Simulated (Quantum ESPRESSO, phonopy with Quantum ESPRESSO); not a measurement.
## SiC (F-43m): phonons against volume

Which modes of SiC drive its thermal expansion?

Calculated with Quantum ESPRESSO 7.5; DFT PBE, scalar-relativistic, plane waves, GBRV ultrasoft pseudopotentials.

Experimental background.

For SiC, 3C polytype (zincblende) (single crystals from silicon oxide and carbon black reaction at 2800 K, annealed in air), “On melting of silicon carbide under pressure” (2012, arxiv:1210.3244) quotes earlier work: lattice constant a (a of cubic 3C-SiC starting crystals) 4.357 Å [Starting-material characterisation; no method, uncertainty or temperature given].

“Non-Destructive Mechanical Characterization of Sic Fibers by Raman Spectroscopy” (2007, arxiv:cond-mat/0701342) reports for SiC, beta-SiC (3C, zinc blende), by micro-Raman backscattering, 514.5 nm (near-stoichiometric polycrystalline SiC fibers (Hi-S, SA, Sylramic; C/Si below 1.1), cross sections, 300 K): Raman mode (TO at Gamma (degenerate TO1/TO2), approximate peak position) about 796 cm⁻¹ [polymer-derived SiC fibers with excess carbon and stacking disorder; satellite line near …].

“Optical properties of silicon carbide for astrophysical applications I. New laboratory infrared reflectance spectra and optical constants” (2008, arxiv:0803.1210) reports for SiC, 3C (zinc blende), by FTIR reflectance, classical dispersion analysis (high-purity CVD 3C-SiC wafer, 292 K): infrared mode (TO at Gamma) about 797.5 cm⁻¹ [TO position from reflectance band and dispersion fit; imperfect surface polish].

Report form: the programs' logs are mostly left out.

**1. The starting structure**

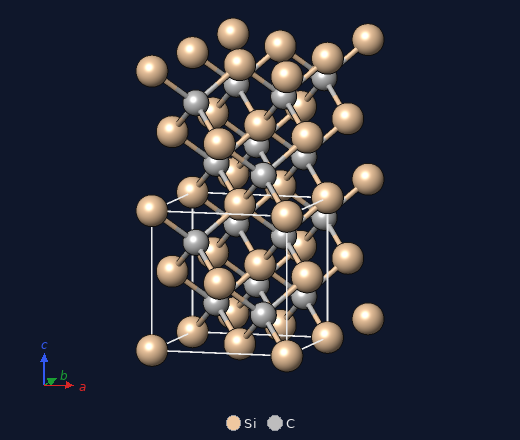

The cell as given, slightly off an axis (silicon light orange, carbon light grey). 1×2×2 cells are drawn. This picture shows the conventional cell, with its axes. Bonds to atoms that aren't drawn are left out. Some periodic images of atoms are drawn too.

**2. A first coarse run**

A cheap single point shows whether the cell is a metal or an insulator and how far it is from rest; that sets the k-mesh and the occupations of what follows.

probe.in reads:

```
&control
   calculation = 'scf'
   prefix = 'x'
   outdir = './tmp'
   pseudo_dir = './pseudo'
   tprnfor = .true.
   tstress = .true.
   verbosity = 'high'
/
&system
   ibrav = 0
   nat = 2
   ntyp = 2
   ecutwfc = 45.0
   ecutrho = 270.0
   occupations = 'smearing'
   smearing = 'gaussian'
   degauss = 0.01
/
&electrons
   conv_thr = 1.0d-07
   mixing_beta = 0.7
   electron_maxstep = 100
/
ATOMIC_SPECIES
 Si     28.0850  Si.upf
 C      12.0110  C.upf
CELL_PARAMETERS angstrom
     0.000000000    2.179000000    2.179000000
     2.179000000    0.000000000    2.179000000
     2.179000000    2.179000000    0.000000000
ATOMIC_POSITIONS crystal
 Si     0.000000000   0.000000000   0.000000000
 C      0.250000000   0.250000000   0.250000000
K_POINTS automatic
 8 8 8 0 0 0
```

Command:

```sh
$ OMP_NUM_THREADS=1 mpirun -n 4 pw.x -nk 4 -in probe.in > probe.out
```

The job ended after 1.7 s (4 MPI ranks of Arm Neoverse V1, shared host).

Numbers from this step:

| Item | Value |
| --- | --- |
| volume per atom | 10.35 Å³ |
| pressure | 3.044 GPa |
| gap on the k-mesh | 1.369 eV |

The start is under 3.0 GPa at this level and looks like an insulator or semiconductor on this mesh.

**3. Relaxation**

The vibrations must be taken about the equilibrium of this functional, not about the starting cell, so the structure is relaxed.

relax.in reads:

```
&control
   calculation = 'vc-relax'
   prefix = 'x'
   outdir = './tmp'
   pseudo_dir = './pseudo'
   tprnfor = .true.
   tstress = .true.
   forc_conv_thr = 2.0d-05
   etot_conv_thr = 1.0d-07
   nstep = 40
/
&system
   ibrav = 0
   nat = 2
   ntyp = 2
   ecutwfc = 45.0
   ecutrho = 270.0
   occupations = 'fixed'
   nbnd = 6
/
&electrons
   conv_thr = 1.0d-11
   mixing_beta = 0.7
   electron_maxstep = 100
/
&ions
/
&cell
   press_conv_thr = 0.1
/
ATOMIC_SPECIES
 Si     28.0850  Si.upf
 C      12.0110  C.upf
CELL_PARAMETERS angstrom
     0.000000000    2.179000000    2.179000000
     2.179000000    0.000000000    2.179000000
     2.179000000    2.179000000    0.000000000
ATOMIC_POSITIONS crystal
 Si     0.000000000   0.000000000   0.000000000
 C      0.250000000   0.250000000   0.250000000
K_POINTS automatic
 10 10 10 0 0 0
```

Command:

```sh
$ OMP_NUM_THREADS=1 mpirun -n 4 pw.x -nk 4 -in relax.in > relax.out
```

Wall time 7.8 s (4 MPI ranks); 31 s of CPU time.

The steps of the relaxation:

```csv
step,energy less that of the first step (eV),largest force (eV/Å),volume (Å³)
1,0.0000,0.0000,20.69
2,-0.0026,0.0000,21.01
3,-0.0027,0.0000,20.98
4,-0.0027,0.0000,20.98
5,-0.0029,0.0000,20.98
```

```csv
"conventional cell, symmetrised",before,after,change
a (Å),4.358,4.378,+0.5 %
b (Å),4.358,4.378,+0.5 %
c (Å),4.358,4.378,+0.5 %
volume (Å³/atom),10.35,10.49,+1.4 %
```

The relaxed structure:

```
CELL_PARAMETERS angstrom
0.00000 2.18904 2.18904
2.18904 0.00000 2.18904
2.18904 2.18904 0.00000
ATOMIC_POSITIONS crystal
Si 0.00000 0.00000 0.00000
C 0.25000 0.25000 0.25000
```

This step gave:

* volume per atom: 10.49 Å³
* pressure: 0.007000 GPa
* gap on the k-mesh: 1.382 eV

After the last step pw.x solved the final cell once more on a basis chosen for it, which moves the energy without moving the atoms.

**4. Self-consistent run**

A tight ground state at this cell gives the energy of this member; its pressure is the stress at this cutoff, which can carry an offset from the finite basis.

scf.in reads:

```
&control
   calculation = 'scf'
   prefix = 'x'
   outdir = './tmp'
   pseudo_dir = './pseudo'
   tprnfor = .true.
   tstress = .true.
/
&system
   ibrav = 0
   nat = 2
   ntyp = 2
   ecutwfc = 45.0
   ecutrho = 270.0
   occupations = 'fixed'
   nbnd = 6
/
&electrons
   conv_thr = 1.0d-12
   mixing_beta = 0.7
   electron_maxstep = 100
/
ATOMIC_SPECIES
 Si     28.0850  Si.upf
 C      12.0110  C.upf
CELL_PARAMETERS angstrom
     0.000000000    2.189039057    2.189039057
     2.189039057    0.000000000    2.189039057
     2.189039057    2.189039057    0.000000000
ATOMIC_POSITIONS crystal
 Si     0.000000000   0.000000000   0.000000000
 C      0.250000000   0.250000000   0.250000000
K_POINTS automatic
 12 12 12 0 0 0
```

Command:

```sh
$ OMP_NUM_THREADS=1 mpirun -n 4 pw.x -nk 4 -in scf.in > scf.out
```

Wall time 3.4 s (4 MPI ranks); 13 s of CPU time.

This step gave:

| Quantity | Value |
| --- | --- |
| pressure | 0.005 GPa |

On a basis chosen for the relaxed cell the pressure is 0.005 GPa, small enough for phonons.

**5. Zone-centre response**

In a polar crystal the Born charges and ε∞ give the long-range dipole term that a finite supercell misses. They are those of this k-mesh and were not tested on a denser one; where the gap is small they converge slowly, and the LO modes with them.

ph.in reads:

```
phonons
&inputph
   prefix = 'x'
   outdir = './tmp'
   fildyn = 'x.dyn'
   tr2_ph = 1.0d-18
   epsil = .true.
/
0.000000000 0.000000000 0.000000000
```

scf.in is that of step 4.

Command:

```sh
$ OMP_NUM_THREADS=1 mpirun -n 4 ph.x -nk 4 -in ph.in > ph.out
```

Wall time 27 s (4 MPI ranks).

Numbers from this step:

| Item | Value |
| --- | --- |
| Γ frequencies | 2.64, 2.64, 2.64, 776.4, 776.4, 776.4 cm⁻¹ (negative: imaginary) |
| Γ symmetry | T_2 G_15 P_4 I+R, T_2 G_15 P_4 I+R, T_2 G_15 P_4 I+R, T_2 G_15 P_4 I+R, T_2 G_15 P_4 I+R, T_2 G_15 P_4 I+R |

ε∞:

```
6.99 0.00 0.00
0.00 6.99 0.00
0.00 0.00 6.99
```

Born charge (rows field, columns displacement), before the sum rule (e), principal values of the symmetric part by kind of site:

```csv
atom,atoms with these values,low,middle,high,mean
Si1,1,2.71,2.71,2.71,2.71
C2,1,-2.71,-2.71,-2.71,-2.71
```

In full for C2:

```
-2.71  0.00  0.00
 0.00 -2.71  0.00
 0.00  0.00 -2.71
```

The Born charges sum to zero within 0.0021 e; the rest is removed before use. Acoustic frequencies in this log differ from zero by the error of the sum rule, which ph.x does not impose.

**6. A displaced supercell**

System of this step: SiC. The cell holds 54 atoms: 27 Si and 27 C. Cell: a = 9.287 Å, b = 9.287 Å, c = 9.287 Å, α = 60.0°, β = 60.0°, γ = 60.0°. It derives from SiC, repeated 3×3×3.

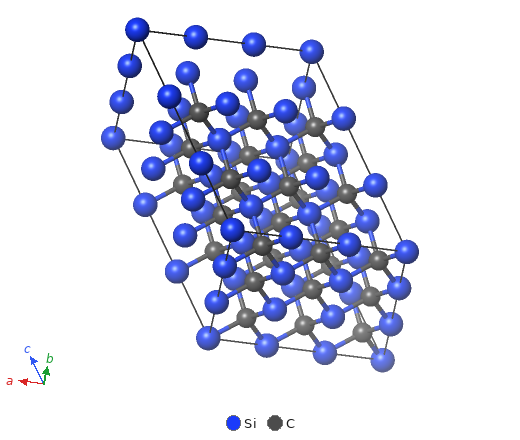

The cell of this step (silicon blue, carbon dark grey). Bonds to atoms that aren't drawn are left out. Some periodic images of atoms are drawn too.

disp-00001.in reads:

```
&control
   calculation = 'scf'
   prefix = 'x'
   outdir = './tmp'
   pseudo_dir = './pseudo'
   tprnfor = .true.
   disk_io = 'none'
/
&system
   ibrav = 0
   nat = 54
   ntyp = 2
   ecutwfc = 45.0
   ecutrho = 270.0
   occupations = 'fixed'
   nbnd = 110
/
&electrons
   conv_thr = 1.0d-11
   mixing_beta = 0.7
   electron_maxstep = 100
/
ATOMIC_SPECIES
 Si     28.0850  Si.upf
 C      12.0110  C.upf
CELL_PARAMETERS angstrom
     0.000000000    6.567117171    6.567117171
     6.567117171    0.000000000    6.567117171
     6.567117171    6.567117171    0.000000000
ATOMIC_POSITIONS crystal
 Si     0.002153477   0.000000000   0.000000000
 Si     0.333333333   0.000000000   0.000000000
 Si     0.666666667   0.000000000   0.000000000
 Si     0.000000000   0.333333333   0.000000000
 Si     0.333333333   0.333333333   0.000000000
 Si     0.666666667   0.333333333   0.000000000
 Si     0.000000000   0.666666667   0.000000000
 Si     0.333333333   0.666666667   0.000000000
[... 42 atom lines left out ...]
 C      0.750000000   0.416666667   0.750000000
 C      0.083333333   0.750000000   0.750000000
 C      0.416666667   0.750000000   0.750000000
 C      0.750000000   0.750000000   0.750000000
K_POINTS automatic
 3 3 3 0 0 0
```

Command:

```sh
$ OMP_NUM_THREADS=1 mpirun -n 2 pw.x -nk 2 -in disp-00001.in > disp-00001.out
```

The job ended after 18 min (2 MPI ranks).

Numbers from this step:

```
gap on the k-mesh : 1.520 eV
```

Force (size) by element, in eV/Å:

```csv
element,atoms,mean,spread (r.m.s.),least,largest
Si,27,0.036,0.091,0.000,0.496
C,27,0.021,0.042,0.001,0.168
```

The atoms with the largest values:

```csv
atom,"x, y, z (Å)",force (eV/Å)
Si1,"0.00, 0.01, 0.01","-0.012, -0.350, -0.350"
C28,"1.09, 1.09, 1.09","0.070, 0.108, 0.108"
C30,"1.09, 5.47, 5.47","-0.059, 0.099, 0.099"
C34,"5.47, 1.09, 5.47","0.001, 0.039, 0.040"
C46,"5.47, 5.47, 1.09","0.001, 0.040, 0.039"
Si2,"0.00, 2.19, 2.19","-0.007, 0.037, 0.037"
Si3,"0.00, 4.38, 4.38","0.007, 0.037, 0.037"
Si6,"2.19, 4.38, 6.57","-0.025, 0.020, -0.025"
```

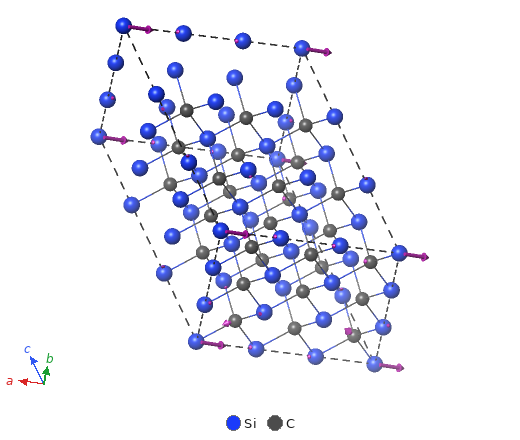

Force as arrows, the longest 0.496 eV/Å. Bonds to atoms that aren't drawn are left out. Some periodic images of atoms are drawn too.

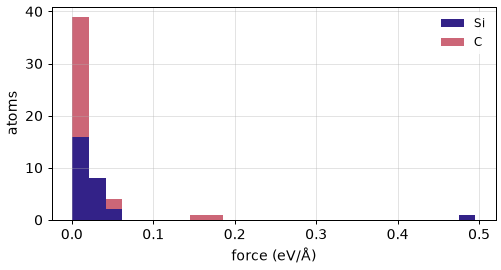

Force as a stacked histogram.

At this level the gap is 1.52 eV on the k-mesh of the self-consistent run, which can miss the band edges.

**7. Forces on a displaced cell**

One atom (for the harmonic constants) or a pair of atoms (for the cubic ones) is moved by a few hundredths of an ångström; the forces on all atoms give a column of force constants. The threshold is tight because the forces are small.

disp-00002.in, as its differences from disp-00001.in of step 6:

```diff
@@ -30,3 +30,3 @@
 ATOMIC_POSITIONS crystal
- Si     0.002153477   0.000000000   0.000000000
+ Si     0.000000000   0.000000000   0.000000000
  Si     0.333333333   0.000000000   0.000000000
@@ -57,3 +57,3 @@
  Si     0.666666667   0.666666667   0.666666667
- C      0.083333333   0.083333333   0.083333333
+ C      0.085486810   0.083333333   0.083333333
  C      0.416666667   0.083333333   0.083333333
```

Command:

```sh
$ OMP_NUM_THREADS=1 mpirun -n 2 pw.x -nk 2 -in disp-00002.in > disp-00002.out
```

It took 19 min on 2 MPI ranks.

**8. Lattice dynamics at this volume, V/V0 1**

This step: DFT PBE, scalar-relativistic, plane waves, GBRV ultrasoft pseudopotentials (phonopy with Quantum ESPRESSO 4.10.0 / 7.5).

The job ended after 19 min (4 threads).

Numbers from this step:

```
point group                              : -43m
highest frequency                        : 946.5 cm⁻¹
Debye temperature from the second moment : 1157 K
lowest frequency on the path             : 0 cm⁻¹
zero-point energy                        : 0.2164 eV/cell
Γ frequencies                            : 0, 0, 0, 776.6, 776.6, 776.6 cm⁻¹ (negative: imaginary)
```

Phonopy, LO-TO term from ph.x's tensors. Phonon branches along the path, in cm⁻¹:

```csv
point,branch 1,branch 2,branch 3,branch 4,branch 5,branch 6
Γ,0,0,0,777,777,946
X,365,365,613,747,747,828
U,349,436,556,740,741,835
jump to K,349,436,556,740,741,835
Γ,0,0,0,777,777,946
L,266,266,595,748,748,824
W,389,433,540,732,752,831
X,365,365,613,747,747,828
```

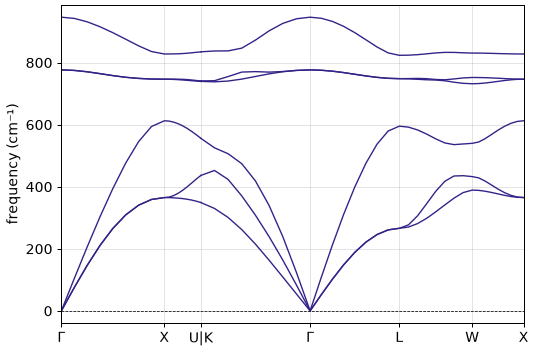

Phonon branches along the path.

Harmonic. Thermo, by row:

```csv
T (K),F_vib (meV/atom),S (J/mol-atom/K),C_V (J/mol-atom/K)
0,108.2,0,0
50,108.2,0.085,0.293
100,108,0.817,2.353
150,107.2,2.33,5.372
200,105.5,4.305,8.487
250,102.7,6.513,11.35
300,98.73,8.803,13.77
350,93.58,11.08,15.73
400,87.26,13.29,17.3
450,79.83,15.4,18.53
500,71.32,17.4,19.52
550,61.81,19.3,20.31
600,51.34,21.1,20.94
650,39.96,22.79,21.46
700,27.73,24.4,21.89
750,14.69,25.92,22.25
800,0.87,27.37,22.55
850,-13.67,28.74,22.8
900,-28.91,30.05,23.02
950,-44.81,31.3,23.2
1000,-61.34,32.5,23.36
```

The modes has structure finer than the step of the table below, so its rows give means over 50 cm⁻¹, whole bins alone (the curve runs from -10 to 983 cm⁻¹). Peaks (cm⁻¹: height): C 745.5: 0.0547, 832.9: 0.0285; Si 358.4: 0.0107, 539.5: 0.0121, 751.8: 0.0129, 839.2: 0.00226.

Phonopy on the run's constants, 21x21x21 mesh, Gaussian sigma 7.1 cm⁻¹. Modes against wavenumber; means over each step; values in 1/cm⁻¹/cell:

```csv
wavenumber (cm⁻¹),C,Si
50,3.7e-5,8.6e-5
100,1.7e-4,4.0e-4
150,3.8e-4,9.3e-4
200,7.5e-4,0.00197
250,0.00153,0.00452
300,0.00226,0.00791
350,0.00209,0.00995
400,0.00115,0.00645
450,6.9e-4,0.00360
500,6.4e-4,0.00371
550,5.3e-4,0.00865
600,4.6e-5,0.00154
650,0,1.9e-6
700,2.4e-4,2.5e-5
750,0.0310,0.00737
800,0.00272,4.7e-4
850,0.0131,0.00149
900,0.00228,7.8e-4
950,3.6e-4,1.5e-4
```

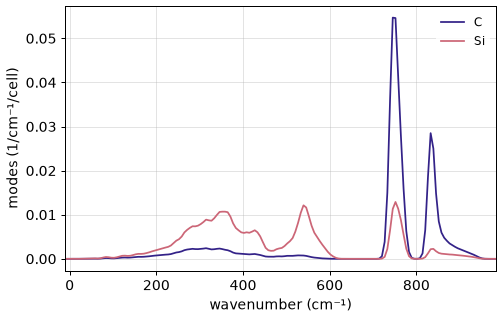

Modes, plotted against wavenumber.

No LO-TO term. Modes at Γ, with each element's share of the kinetic energy:

```csv
mode,frequency (cm⁻¹),symmetry,Si %,C %
1,0.0,T2,70,30
2,0.0,T2,70,30
3,0.0,T2,70,30
4,776.6,T2,30,70
5,776.6,T2,30,70
6,776.6,T2,30,70
```

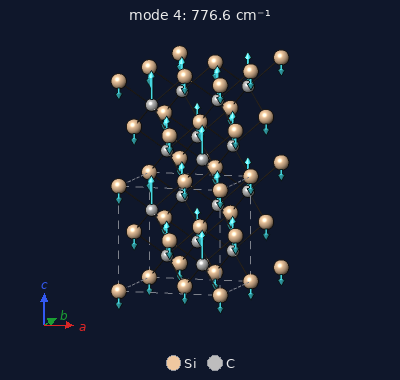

Displacement patterns of mode 4 at Γ; arrows are exaggerated. Bonds to atoms that aren't drawn are left out. 1×2×2 conventional cells are drawn. Some periodic images of atoms are drawn too.

No mode is imaginary beyond numerical noise along the path.

The time given is that of the 2 pw.x runs on displaced cells behind this step.

The supercell is 7.6 Å across at its narrowest and was not tested against a larger one: only its own wavevectors are exact, and acoustic branches between them, with the entropy at low temperature, can be off.

**9. Ground state at this cell, V/V0 1.015**

This step: DFT PBE, scalar-relativistic, plane waves, GBRV ultrasoft pseudopotentials (Quantum ESPRESSO 7.5).

System of this step: SiC. The structure is cubic, space group F-43m (No. 216). Conventional cell: a = 4.400 Å, b = 4.400 Å, c = 4.400 Å, α = 90.00°, β = 90.00°, γ = 90.00°. Nearest to Si lie 4 C at 1.91 Å. C has 4 Si at 1.91 Å nearest. Farther neighbours are not listed.

Edit scf.in of step 5 so:

```diff
@@ -26,5 +26,5 @@
 CELL_PARAMETERS angstrom
-     0.000000000    2.189039057    2.189039057
-     2.189039057    0.000000000    2.189039057
-     2.189039057    2.189039057    0.000000000
+     0.000000000    2.199929978    2.199929978
+     2.199929978    0.000000000    2.199929978
+     2.199929978    2.199929978    0.000000000
 ATOMIC_POSITIONS crystal
```

Command:

```sh
$ OMP_NUM_THREADS=1 mpirun -n 4 pw.x -nk 4 -in scf.in > scf.out
```

Wall time 3.1 s (4 MPI ranks); 12 s of CPU time.

At this level the gap is 1.39 eV on the k-mesh of the self-consistent run, which can miss the band edges.

**10. Zone-centre response**

ph.in is that of step 5.

scf.in is that of step 9.

Command:

```sh
$ OMP_NUM_THREADS=1 mpirun -n 4 ph.x -nk 4 -in ph.in > ph.out
```

The job ended after 27 s (4 MPI ranks; 1.8 min of CPU time).

ε∞:

```
7.03 0.00 0.00
0.00 7.03 0.00
0.00 0.00 7.03
```

The Born charges sum to zero within 0.0021 e; the rest is removed before use. Acoustic frequencies in this log differ from zero by the error of the sum rule, which ph.x does not impose.

**11. A displaced supercell**

System of this step: SiC. The cell holds 54 atoms: 27 Si and 27 C. Cell: a = 9.334 Å, b = 9.334 Å, c = 9.334 Å, α = 60.0°, β = 60.0°, γ = 60.0°. It derives from SiC, repeated 3×3×3.

Edit disp-00001.in of step 6 so:

```diff
@@ -26,7 +26,7 @@
 CELL_PARAMETERS angstrom
-     0.000000000    6.567117171    6.567117171
-     6.567117171    0.000000000    6.567117171
-     6.567117171    6.567117171    0.000000000
+     0.000000000    6.599789934    6.599789934
+     6.599789934    0.000000000    6.599789934
+     6.599789934    6.599789934    0.000000000
 ATOMIC_POSITIONS crystal
- Si     0.002153477   0.000000000   0.000000000
+ Si     0.002142816   0.000000000   0.000000000
  Si     0.333333333   0.000000000   0.000000000
```

Command:

```sh
$ OMP_NUM_THREADS=1 mpirun -n 2 pw.x -nk 2 -in disp-00001.in > disp-00001.out
```

It took 20 min on 2 MPI ranks; 39 min of CPU time.

**12. Lattice dynamics at this volume, V/V0 1.015**

This step: DFT PBE, scalar-relativistic, plane waves, GBRV ultrasoft pseudopotentials (phonopy with Quantum ESPRESSO 4.10.0 / 7.5).

It took 20 min on 4 threads.

No mode is imaginary beyond numerical noise along the path. The highest zone-centre mode (no LO–TO term) moved by -1.7 % for a volume change of +1.5 %.

The time given is that of the 2 pw.x runs on displaced cells behind this step.

**13. Self-consistent run, V/V0 0.985**

This step: DFT PBE, scalar-relativistic, plane waves, GBRV ultrasoft pseudopotentials (Quantum ESPRESSO 7.5).

System of this step: SiC. Symmetry: F-43m, No. 216, cubic system. The conventional cell has a = 4.356 Å, b = 4.356 Å, c = 4.356 Å, α = 90.00°, β = 90.00°, γ = 90.00°. Nearest to Si lie 4 C at 1.89 Å. Nearest to C lie 4 Si at 1.89 Å. Farther neighbours are not listed.

Edit scf.in of step 10 so:

```diff
@@ -26,5 +26,5 @@
 CELL_PARAMETERS angstrom
-     0.000000000    2.199929978    2.199929978
-     2.199929978    0.000000000    2.199929978
-     2.199929978    2.199929978    0.000000000
+     0.000000000    2.178038675    2.178038675
+     2.178038675    0.000000000    2.178038675
+     2.178038675    2.178038675    0.000000000
 ATOMIC_POSITIONS crystal
```

Command:

```sh
$ OMP_NUM_THREADS=1 mpirun -n 4 pw.x -nk 4 -in scf.in > scf.out
```

It took 3 s on 4 MPI ranks; 12 s of CPU time.

The run ends at a pressure of 3.32 GPa.

**14. Zone-centre response**

ph.in is that of step 10.

scf.in is that of step 13.

Command:

```sh
$ OMP_NUM_THREADS=1 mpirun -n 4 ph.x -nk 4 -in ph.in > ph.out
```

Wall time 25 s (4 MPI ranks).

The Born charges sum to zero within 0.0022 e; the rest is removed before use. Acoustic frequencies in this log differ from zero by the error of the sum rule, which ph.x does not impose.

**15. Forces on a displaced cell**

System of this step: SiC. The cell holds 54 atoms: 27 Si and 27 C. Its edges and angles: a = 9.241 Å, b = 9.241 Å, c = 9.241 Å, α = 60.0°, β = 60.0°, γ = 60.0°. It derives from SiC, repeated 3×3×3.

Edit disp-00001.in of step 11 so:

```diff
@@ -26,7 +26,7 @@
 CELL_PARAMETERS angstrom
-     0.000000000    6.599789934    6.599789934
-     6.599789934    0.000000000    6.599789934
-     6.599789934    6.599789934    0.000000000
+     0.000000000    6.534116025    6.534116025
+     6.534116025    0.000000000    6.534116025
+     6.534116025    6.534116025    0.000000000
 ATOMIC_POSITIONS crystal
- Si     0.002142816   0.000000000   0.000000000
+ Si     0.002164353   0.000000000   0.000000000
  Si     0.333333333   0.000000000   0.000000000
```

Command:

```sh
$ OMP_NUM_THREADS=1 mpirun -n 2 pw.x -nk 2 -in disp-00001.in > disp-00001.out
```

The job ended after 17 min (2 MPI ranks; 34 min of CPU time).

**16. Lattice dynamics at this volume, V/V0 0.985**

This step: DFT PBE, scalar-relativistic, plane waves, GBRV ultrasoft pseudopotentials (phonopy with Quantum ESPRESSO 4.10.0 / 7.5).

Run time: 17 min. Hardware: 4 threads.

Phonopy, LO-TO term from ph.x's tensors. The phonon branches at the labelled points (cm⁻¹):

```csv
point,branch 1,branch 2,branch 3,branch 4,branch 5,branch 6
Γ,0,0,0,790,790,962
X,367,367,620,763,763,842
U,350,440,564,756,756,850
jump to K,350,440,564,756,756,850
Γ,0,0,0,790,790,962
L,266,266,604,763,763,838
W,393,434,548,746,769,847
X,367,367,620,763,763,842
```

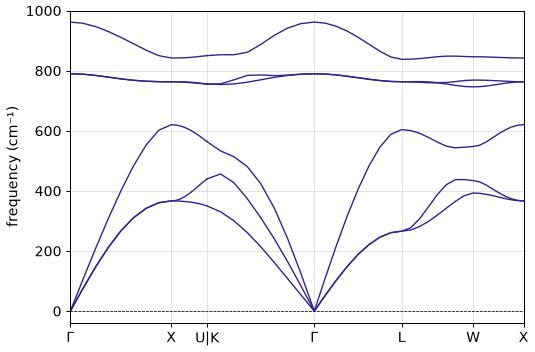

Phonon branches along the path.

No mode is imaginary beyond numerical noise along the path. The highest zone-centre mode (no LO–TO term) moved by +1.7 % for a volume change of -1.5 %.

The time given is that of the 2 pw.x runs on displaced cells behind this step.

(Continued in part 2 of 2.)

[Logs are printed without paths, hosts, clocks, repeated set-up lines and the standing remarks that a program may print on its own settings, such as how far it seeks lower states.]

[Hosts, paths, dates, database ids (printed as entryN), source tags and the programs' standing remarks are cut or masked in the printed files.]

[A step with changed settings may run another functional than the one named; its input shows which.]

[Of the runs on displaced cells, only some may be shown.]
